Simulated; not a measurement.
# Structure of KAuF₄

KAuF₄ in the tetragonal space group I4/mcm; a = 6.051 Å and c = 11.333 Å. The picture shows the structure after relaxing cell and atoms with PBEsol.

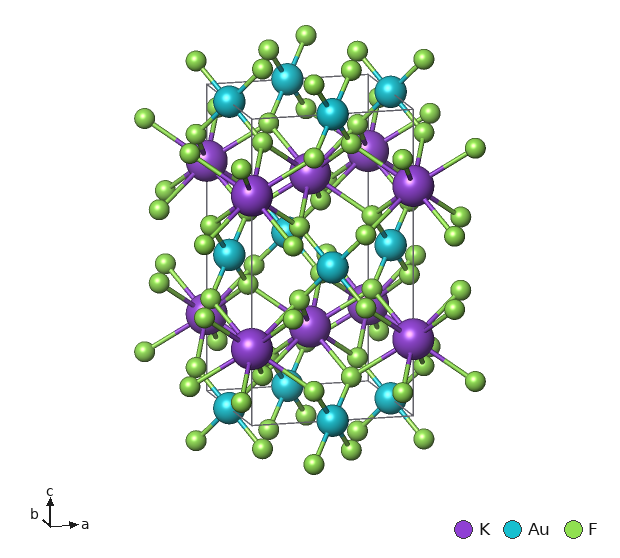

The frame is the conventional cell. Atoms beyond the cell are drawn where they complete the neighbours of those inside.

Each K has eight F neighbours, 2.71 Å away, at the corners of a square antiprism. Around each Au lie four F, in a flat square, 1.93 Å away. The KF₈ square antiprisms share edges with one another. Each F is bound to one Au and two K. The bonds link all atoms into one three-dimensional net.

With 4 formula units in a cell of 414.9 Å³ the density is 5.00 g/cm³. The run says nothing on whether this crystal structure is the stable one.

Measured cost: 10 s on 4 threads of AMD EPYC 9R45 (Zen 5), shared host (cell relaxation, PBEsol, KAuF4, 12 atoms, k-mesh 7×7×7, cutoff 420 eV).
